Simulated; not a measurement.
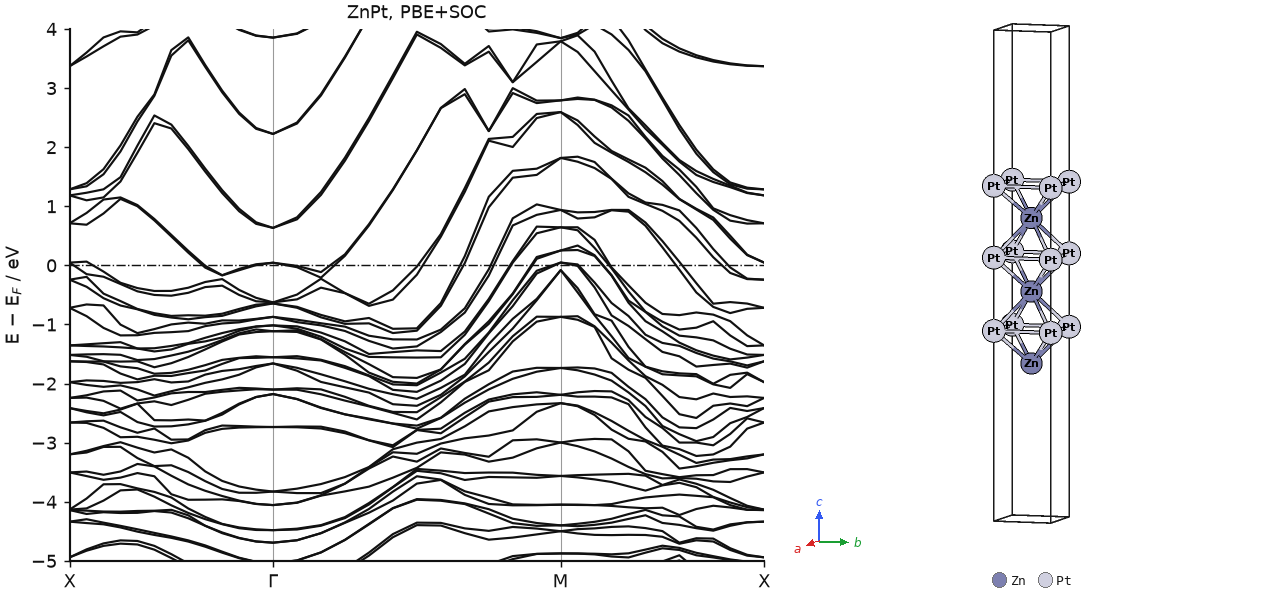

Band structure, beside the structure. Energies are counted from the Fermi level.

Calculation on a (001) slab cut from ZnPt (P4/mmm), ended by Pt above and Zn below, 6 atoms in the cell.

Level of theory: DFT PBE, spin-orbit coupling, plane waves, PAW, 12×12×1 k mesh, 420 eV cutoff.

Does this material conduct, going by its bands?

Answer. A metal: bands cross the Fermi level along this path.

On which lines of the path do bands cross the Fermi level?

Answer. Bands cross the Fermi level on every line of the path.

The PBE single point with spin-orbit coupling behind this (6 atoms in its input) took 1.8 min (wall time) on 2 threads of AMD EPYC 9B45 (Zen 5), with a peak memory of 2 GiB. The host was shared, and the program was a development build.
